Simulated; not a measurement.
Run report: Al$_{8}$H, single-point calculation

The run: single-point calculation of Al$_{8}$H (slab, 9 atoms in the cell). Method and program: DFT, PBEsol, plane waves, PAW, no spin polarisation.

The structure derives from a Materials Project entry.

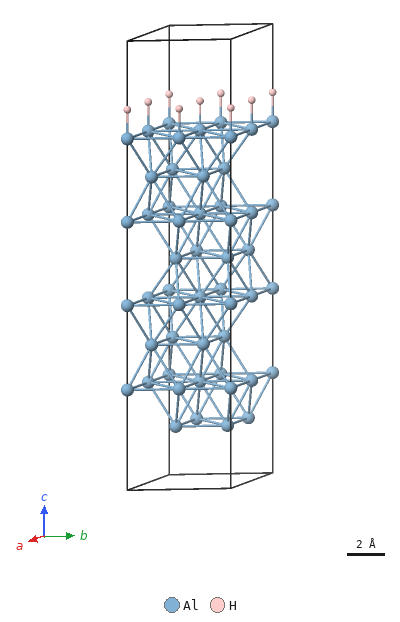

**Figure 1.** The input geometry (ball-and-stick view of the 2 × 2 repeat of the cell, with the vacuum cut short, seen slightly off an axis). An atom can appear more than once, as a periodic image. Near neighbours in the periodic cell (some may lie outside the picture): Al has 9 Al at 2.84 to 2.85 Å; Al has 12 Al at 2.79 to 2.86 Å; Al has 9 Al at 2.79 to 2.84 Å and 1 H at 1.61 Å; H has 1 Al at 1.61 Å.

**Input**
```yaml
crystal:
  lattice:
    - [2.8362844922, 0.0, 0.0]
    - [-1.4181422461, 2.4562944226, 0.0]
    - [0.0, 0.0, 35.3137615421]
  atoms:
    - { symbol: Al, position: [0.3333333333, 0.6666666667, 0.2406993656] }
    - { symbol: Al, position: [0.0, 0.0, 0.3066945262] }
    - { symbol: Al, position: [0.6666666667, 0.3333333333, 0.3726896867] }
    - { symbol: Al, position: [0.0, 0.0, 0.4386848473] }
    - { symbol: Al, position: [0.3333333333, 0.6666666667, 0.5034976552] }
    - { symbol: Al, position: [0.0, 0.0, 0.5690717667] }
    - { symbol: Al, position: [0.6666666667, 0.3333333333, 0.6353367871] }
    - { symbol: Al, position: [0.0, 0.0, 0.6994662512] }
    - { symbol: H, position: [0.0, 0.0, 0.7451226029] }
basis:
  ecutwfc: 420
kpoints:
  mp_grid: { grid: [12, 12, 1] }
hamiltonian:
  xc: pbesol
scf:
  occupations: { method: tetrahedron_uncorrected }
output:
  forces: true
  eigenvalues: true
efield:
  axis: 3
  dipole_correction: true
  ramp_width: 0.04
```

Run on 2 threads of Intel Xeon @ 2.70GHz, 189 GiB of memory available, shared host.

Command:
```bash
dft run input.yaml --threads 2 --pin off --max-ram 5120MiB --backend cpu --events-out ev --progress --plain --runs-dir out
```

**The program's output**
```
Engine: dft, x86_64-unknown-linux-gnu
Pseudopotentials: kind: paw
Pseudopotential: Al, paw, valence charge 3, recommended cutoff 420 eV (normal), Al.paw
Pseudopotential: H, paw, valence charge 1, recommended cutoff 420 eV (normal), H.paw
Functional definition: PBEsol
  exchange = pbesol_x
  correlation = pbesol_c
Crystal: 9 atoms, lattice volume = 246.022 Å³
Basis set: ecut = 420 eV, 4871 PW (Γ), exchange–correlation on 40×40×480 points (8 copies of the dense FFT grid, shifted against one another)
Bands: 22, of which v1, the nominal top of the filled ones, is band 13 counted from 1 (12 counted from 0)
Symmetry: 6 space group operations
Space group: P3m1 (ITA 156), of the structure as read, at distance tolerance 6.3e-5 Å
k-points: 19 of 144 (time reversal used)
Non-local potential: Al, projectors of the file, l = 0: 2, l = 1: 2, l = 2: 1
Non-local potential: H, projectors of the file, l = 0: 2, l = 1: 1
PAW form: soft (Blöchl's): semilocal exchange-correlation on the pseudo side does not see the compensation charge
PAW frozen core: Al, regenerated for the run's functional, and the local potential with it (the file was generated under x = pbe(κ = 0.804, μ = 0.2195149727645171), c = pbe(β = 0.06672455060314922))
PAW one-centre angular grid: Al, 110 points (default); XC on 64 Gauss nodes
PAW one-centre angular grid: H, 110 points (default); XC on 64 Gauss nodes
Initial density: superposition of atomic densities (neutral atoms: chi_scale 0, normalization atom), corrected by the library's trained network
Initial wavefunctions: pseudopotential atomic-orbital guess
Functional: x = pbesol(κ = 0.804, μ = 0.12345679012345678), c = pbesol(β = 0.046)
SCF iter   1: F=—  HF=-4210.546380 eV  |F-HF|=—  |Δ(HF+E_count)|=         —  Δρ=4.69e-3  dr2=3.09e0  ethr=1.77e-3  p=-0.084 e·Å  D=-6.18e-2 V/Å  ΔV_dip=2.18 eV  dr2_dipole=1.53e0  V_vac-E_F(+/−)=6.21/4.03 eV  ⟨swp⟩=11.0  Hψ=3223  notcnv=0
efield: sawtooth ramp at fractional position 0.9729 (placed from the atoms, in the widest stretch of the axis that holds none; the zero of the levels goes with the place), width 0.0400; the density the first Hamiltonian is built on has a dipole p = -0.084 e·Å; the dipole correction subtracts the counter field D = -6.18e-2 V/Å, which shifts the + side's vacuum level by +2.18 eV against the − side's; the planar-averaged density in the ramp window peaks in size at 8.7e-6 e/Å³
preconditioner: auto → none  [metal: no gap  n_scr=20 (ndim 8)  ℏωp=11.8 eV  f_vac=0.394  sad-step TF]
SCF iter   2: F=—  HF=-4210.500372 eV  |F-HF|=—  |Δ(HF+E_count)|=   4.60e-2  Δρ=1.76e-3  dr2=4.87e-1  ethr=1.77e-3  p=-0.084 e·Å  D=-6.18e-2 V/Å  ΔV_dip=2.18 eV  dr2_dipole=2.54e-1  V_vac-E_F(+/−)=6.21/4.03 eV  ⟨swp⟩=1.1  Hψ=576  notcnv=0  defer=9  κ⁻¹=1.0e0(r=1)
SCF iter   3: F=—  HF=-4210.531908 eV  |F-HF|=—  |Δ(HF+E_count)|=   3.15e-2  Δρ=3.41e-3  dr2=2.57e0  ethr=1.77e-3  p=-0.066 e·Å  D=-4.83e-2 V/Å  ΔV_dip=1.71 eV  dr2_dipole=1.07e0  V_vac-E_F(+/−)=5.61/3.91 eV  ⟨swp⟩=2.1  Hψ=483  notcnv=0  defer=9  κ⁻¹=5.7e-1(r=2)
SCF iter   4: F=—  HF=-4210.512973 eV  |F-HF|=—  |Δ(HF+E_count)|=   1.89e-2  Δρ=2.72e-3  dr2=1.14e0  ethr=1.77e-3  p=-0.052 e·Å  D=-3.83e-2 V/Å  ΔV_dip=1.35 eV  dr2_dipole=9.00e-1  V_vac-E_F(+/−)=5.64/4.28 eV  ⟨swp⟩=1.9  Hψ=479  notcnv=0  defer=11  κ⁻¹=9.9e-3(r=3)
SCF iter   5: F=—  HF=-4210.493151 eV  |F-HF|=—  |Δ(HF+E_count)|=   1.98e-2  Δρ=1.13e-3  dr2=5.65e-2  ethr=1.77e-3  p=-0.071 e·Å  D=-5.21e-2 V/Å  ΔV_dip=1.84 eV  dr2_dipole=2.63e-4  V_vac-E_F(+/−)=5.86/4.02 eV  ⟨swp⟩=1.2  Hψ=470  notcnv=0  defer=17  κ⁻¹=8.0e-4(r=4)
SCF iter   6: F=—  HF=-4210.490879 eV  |F-HF|=—  |Δ(HF+E_count)|=   2.27e-3  Δρ=7.29e-4  dr2=1.53e-2  ethr=2.26e-4  p=-0.068 e·Å  D=-4.97e-2 V/Å  ΔV_dip=1.75 eV  dr2_dipole=3.97e-3  V_vac-E_F(+/−)=5.87/4.11 eV  ⟨swp⟩=2.0  Hψ=510  notcnv=0  defer=47  κ⁻¹=1.2e-4(r=5)
SCF iter   7: F=—  HF=-4210.490615 eV  |F-HF|=—  |Δ(HF+E_count)|=   2.63e-4  Δρ=4.62e-4  dr2=5.76e-3  ethr=6.13e-5  p=-0.069 e·Å  D=-5.05e-2 V/Å  ΔV_dip=1.78 eV  dr2_dipole=1.89e-5  V_vac-E_F(+/−)=5.85/4.07 eV  ⟨swp⟩=2.3  Hψ=553  notcnv=0  defer=53  κ⁻¹=5.1e-5(r=6)
SCF iter   8: F=—  HF=-4210.490232 eV  |F-HF|=—  |Δ(HF+E_count)|=   3.83e-4  Δρ=2.09e-4  dr2=2.07e-3  ethr=2.30e-5  p=-0.065 e·Å  D=-4.75e-2 V/Å  ΔV_dip=1.68 eV  dr2_dipole=7.94e-4  V_vac-E_F(+/−)=5.80/4.12 eV  ⟨swp⟩=2.5  Hψ=609  notcnv=0  defer=53  κ⁻¹=4.3e-5(r=7)
SCF iter   9: F=—  HF=-4210.490136 eV  |F-HF|=—  |Δ(HF+E_count)|=   9.66e-5  Δρ=7.40e-5  dr2=4.41e-5  ethr=8.28e-6  p=-0.065 e·Å  D=-4.74e-2 V/Å  ΔV_dip=1.68 eV  dr2_dipole=1.93e-6  V_vac-E_F(+/−)=5.78/4.11 eV  ⟨swp⟩=2.5  Hψ=524  notcnv=0  defer=53  κ⁻¹=5.0e-6(r=8)
SCF iter  10: F=—  HF=-4210.490160 eV  |F-HF|=—  |Δ(HF+E_count)|=   2.41e-5  Δρ=3.90e-5  dr2=4.40e-5  ethr=1.76e-7  p=-0.064 e·Å  D=-4.71e-2 V/Å  ΔV_dip=1.66 eV  dr2_dipole=1.61e-5  V_vac-E_F(+/−)=5.78/4.11 eV  ⟨swp⟩=3.9  Hψ=849  notcnv=0  defer=53  κ⁻¹=2.2e-6(r=8)
SCF iter  11: F=—  HF=-4210.490170 eV  |F-HF|=—  |Δ(HF+E_count)|=   1.05e-5  Δρ=1.88e-5  dr2=3.39e-6  ethr=1.76e-7  p=-0.064 e·Å  D=-4.70e-2 V/Å  ΔV_dip=1.66 eV  dr2_dipole=1.83e-6  V_vac-E_F(+/−)=5.78/4.12 eV  ⟨swp⟩=2.8  Hψ=503  notcnv=0  defer=53  κ⁻¹=3.0e-7(r=8)
SCF iter  12: F=—  HF=-4210.490173 eV  |F-HF|=—  |Δ(HF+E_count)|=   2.99e-6  Δρ=1.08e-5  dr2=1.38e-5  ethr=1.36e-8  p=-0.064 e·Å  D=-4.69e-2 V/Å  ΔV_dip=1.66 eV  dr2_dipole=6.06e-6  V_vac-E_F(+/−)=5.78/4.12 eV  ⟨swp⟩=4.3  Hψ=752  notcnv=0  defer=53  κ⁻¹=1.4e-6(r=8)
SCF iter  13: F=—  HF=-4210.490175 eV  |F-HF|=—  |Δ(HF+E_count)|=   1.39e-6  Δρ=5.82e-6  dr2=1.89e-6  ethr=1.36e-8  p=-0.064 e·Å  D=-4.69e-2 V/Å  ΔV_dip=1.66 eV  dr2_dipole=8.94e-7  V_vac-E_F(+/−)=5.78/4.12 eV  ⟨swp⟩=3.3  Hψ=535  notcnv=0  defer=53  κ⁻¹=1.9e-6(r=8)
SCF iter  14: F=—  HF=-4210.490175 eV  |F-HF|=—  |Δ(HF+E_count)|=   2.79e-7  Δρ=3.18e-6  dr2=2.78e-6  ethr=7.57e-9  p=-0.064 e·Å  D=-4.69e-2 V/Å  ΔV_dip=1.66 eV  dr2_dipole=1.41e-6  V_vac-E_F(+/−)=5.78/4.12 eV  ⟨swp⟩=2.7  Hψ=477  notcnv=0  defer=53  κ⁻¹=4.9e-6(r=8)
SCF iter  15: F=—  HF=-4210.490175 eV  |F-HF|=—  |Δ(HF+E_count)|=   1.98e-8  Δρ=3.26e-6  dr2=2.38e-6  ethr=7.57e-9  p=-0.064 e·Å  D=-4.69e-2 V/Å  ΔV_dip=1.66 eV  dr2_dipole=1.78e-6  V_vac-E_F(+/−)=5.78/4.12 eV  ⟨swp⟩=1.2  Hψ=377  notcnv=0  defer=53  κ⁻¹=1.6e-5(r=8)
SCF iter  16: F=-4210.490175 eV  HF=-4210.490175 eV  |F-HF|=3.25e-8  |Δ(HF+E_count)|=   1.45e-8  Δρ=1.66e-6  dr2=5.51e-8  ethr=4.00e-10  p=-0.064 e·Å  D=-4.69e-2 V/Å  ΔV_dip=1.66 eV  dr2_dipole=1.09e-9  V_vac-E_F(+/−)=5.78/4.12 eV  ⟨swp⟩=10.8  Hψ=2076  notcnv=0
SCF 1 converged in 16 iterations: F = -4210.490175 eV  dr2 = 5.51e-8
  greatest PAW one-centre occupation: 0.464 electrons in one spin orbital (limit 2), on the Al atom at site 0 (counted from 0), in its partial waves of l = 0
```

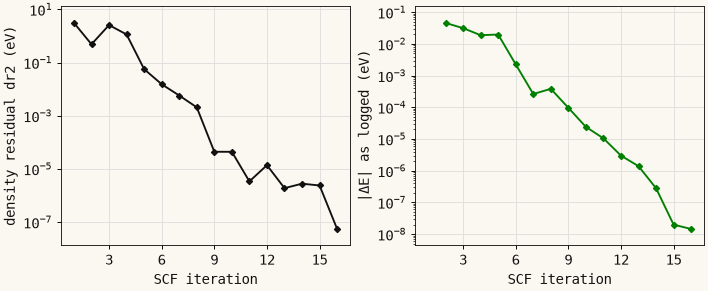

**Figure 2.** Convergence of the self-consistent field: density residual dr2 and size of the energy change against the SCF iteration. The residual falls unevenly and jumps up by a factor of two or more 2 times on the way down.

```
SCF converged after 16 iterations
Stability not checked: this state was not tested for a lower state beside it, because the mixer in use, unlike msr1, does not test its closes by its own steps (another_mixer; see scf.mixing.algorithm and scf.lower_state_search)
Free energy (F): -4210.490175 eV
Harris-Foulkes:  -4210.490175 eV  (|F-HF|=3.25e-8)
Internal energy: -4210.490175 eV  (E = F + TS)
E sigma→0 (E₀):  -4210.490175 eV
Fermi energy:    1.968369 eV
Dipole field:    D = -0.046874 V/Å  (p = -0.063731 e·Å, saw-weighted, corrected)
Work function:   Φ+ = 5.7749 eV   Φ− = 4.1196 eV
Levels:          The Fermi level and band energies are counted from a zero that moves with the ramp; work functions are not
--- Per-component energies (eV) ---
  E_band       = -59.243064
  E_kinetic    = 195.794597
  E_local      = -9771.861132  (includes V_loc(G=0)·N_el)
  E_nonlocal   = 85.259680
  E_hartree    = 4852.579833
  E_xc         = -323.042804
  E_vxc        = -243.356679  (∫ρ·V_xc dr)
  E_paw        = -3638.447723  (= ΣΔE_a)
  E_vpaw       = -29.776133  (= ΣTr[D̂ρ^β])
  E_aug_tail   = -0.001101  (compensation charges beyond the density's cutoff)
  E_efield     = 0.001494  (sawtooth field / dipole correction)
  E_vefield    = -0.459224  (∫n·V_field dr)
  E_ewald      = 4389.073870
  E_core_change = 0.153112  (= ΣΔE_core)
  E_smearing   = -0.000000  (= −TS)
  E_closure    = -0.000000  (closes the sum)
  Σ components = -4210.490175   (vs F -4210.490175, Δ=0.00e0)
--- Forces (eV/Å), atoms counted from 1 ---
  atom   1  Al     0.00000000     0.00000000    -0.02299248
  atom   2  Al     0.00000000     0.00000000     0.06199875
  atom   3  Al     0.00000000    -0.00000000    -0.07353435
  atom   4  Al    -0.00000000    -0.00000000    -0.00676828
  atom   5  Al     0.00000000     0.00000000     0.00598434
  atom   6  Al     0.00000000    -0.00000000     0.03380158
  atom   7  Al     0.00000000     0.00000000    -0.05046663
  atom   8  Al     0.00000000     0.00000000     0.03613700
  atom   9  H      0.00000000     0.00000000     0.01578117
  max |Σ_I F_I| component: 5.89e-5 eV/Å
--- Band table (eV; the first three rows and the last of 19) ---
  k-point 0: bands = ["-9.2190", "-8.9101", "-8.4821", "-7.8033", "-6.9679", "-5.9692", "-4.8879", "-3.6610", "-2.4226", "-0.8855", "0.6830", "2.3614", "4.0417", "5.4964", "6.3529", "7.1658", "7.5334", "8.5090", "8.7134", "10.1316", "10.4451", "12.0555"]
  k-point 1: bands = ["-9.0490", "-8.7405", "-8.3131", "-7.6351", "-6.8008", "-5.8038", "-4.7248", "-3.5013", "-2.2676", "-0.7322", "0.8327", "2.5075", "4.1870", "5.6477", "6.5091", "7.3231", "7.6883", "8.6343", "8.8614", "10.1244", "10.1942", "10.4872"]
  k-point 2: bands = ["-8.5404", "-8.2330", "-7.8073", "-7.1318", "-6.3011", "-5.3094", "-4.2381", "-3.0264", "-1.8052", "-0.2789", "1.2723", "2.9303", "4.5981", "6.0328", "6.8029", "7.2547", "7.3211", "7.6798", "7.8614", "8.1570", "8.4246", "9.0558"]
  k-point 18: bands = ["-1.4325", "-1.2572", "-1.2549", "-1.2013", "-0.9825", "-0.9488", "-0.8635", "-0.5917", "-0.5558", "-0.2207", "-0.0742", "-0.0475", "0.0753", "0.9543", "1.0505", "1.4875", "1.5989", "2.2217", "2.4712", "3.2418", "3.5616", "3.5903"]
```

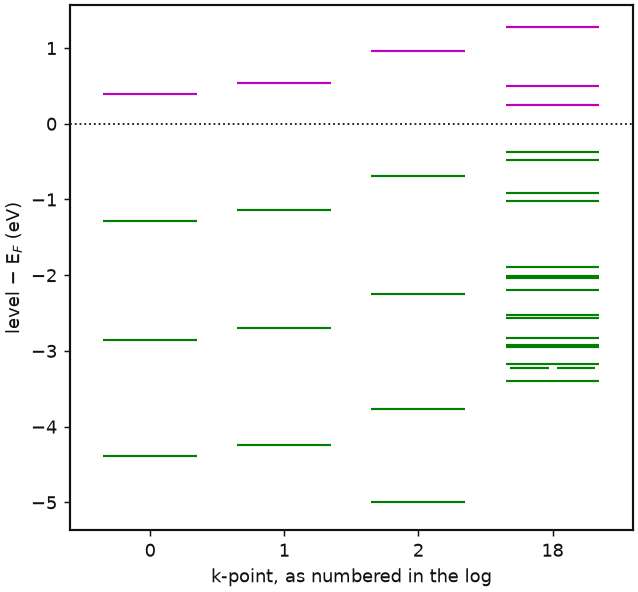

**Figure 3.** Kohn–Sham levels near the Fermi level (dotted) at the few k-points that the log prints; levels within 0.02 eV of each other stand side by side. The system is metallic on the full mesh.

**Summary**

```tsv
quantity	value
outcome	converged
electrons treated	25
free energy	−4210.4902 eV
Fermi energy	1.968 eV
gap on the k-point mesh	none (metallic)
largest force (length of the vector)	0.074 eV/Å
wall time	6.7 s (CPU time 13 s)
peak memory	0.45 GiB
```

Settings chosen away from the usual ones: scf.occupations.width removed; scf.occupations.method set to tetrahedron_uncorrected (from gaussian).
